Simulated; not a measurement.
The material is a (100) slab cut from MgO (Fm-3m), ended by MgO planes, 32 atoms in the cell, the slab at its places in the relaxed adsorbed structure; a = 5.95 Å, b = 5.95 Å, c = 26.71 Å, α = 90.00°, β = 90.00°, γ = 90.00°.

Level of theory: DFT PBE+D3(BJ), scalar-relativistic, plane waves, PAW, no spin polarisation, 3×3×1 k mesh.

What does the potential across the slab give for the band edges against vacuum?

From the vacuum level at the right face the ionisation potential is 5.23 eV and the electron affinity 1.86 eV; at the left face they are 4.81 and 1.44 eV. The slab's gap, their difference before rounding, is 3.37 eV. The vacuum level is 0.42 eV higher at the right than at the left, so the slab carries a dipole along its normal; the ramp in the vacuum, at or near the edge of the plot, is the dipole correction that keeps each side flat. The outermost atoms are 6.4 Å apart, which leaves 20.3 Å of vacuum in a cell 26.7 Å high.

The atoms aren't at rest in this cell (largest force 0.5 eV/Å), so the relaxed material can differ.

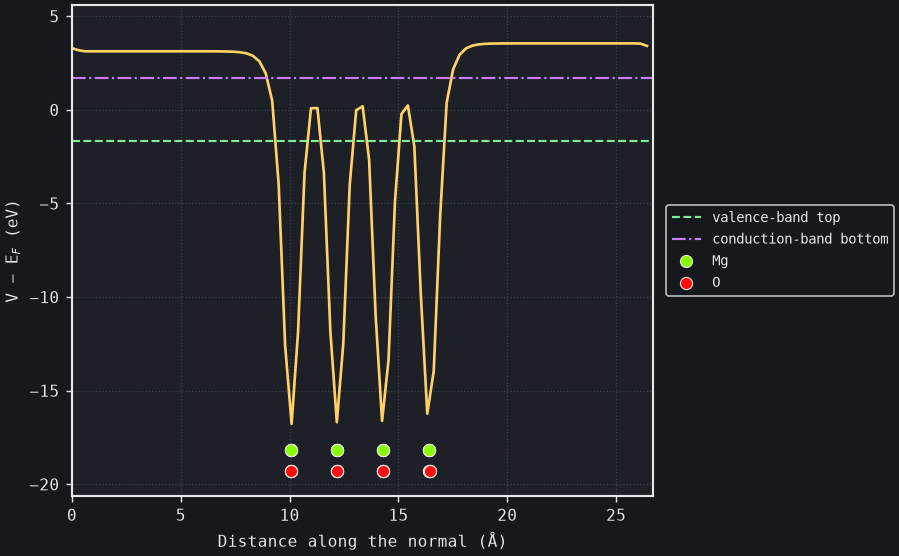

Plane-averaged electrostatic potential energy of an electron across the slab; circles at the bottom mark the heights of the atoms.

Time and hardware: the PBE+D3(BJ) single point behind this (32 atoms in its input) needed 29 s on 4 threads of Arm Neoverse V2, with a peak memory of 2.8 GiB. Command: `dft run input.yaml --threads 4 --pin off --max-ram 10240MiB --backend cpu --events-out ev --progress --plain --runs-dir out`. The host was shared, and the program was a development build.
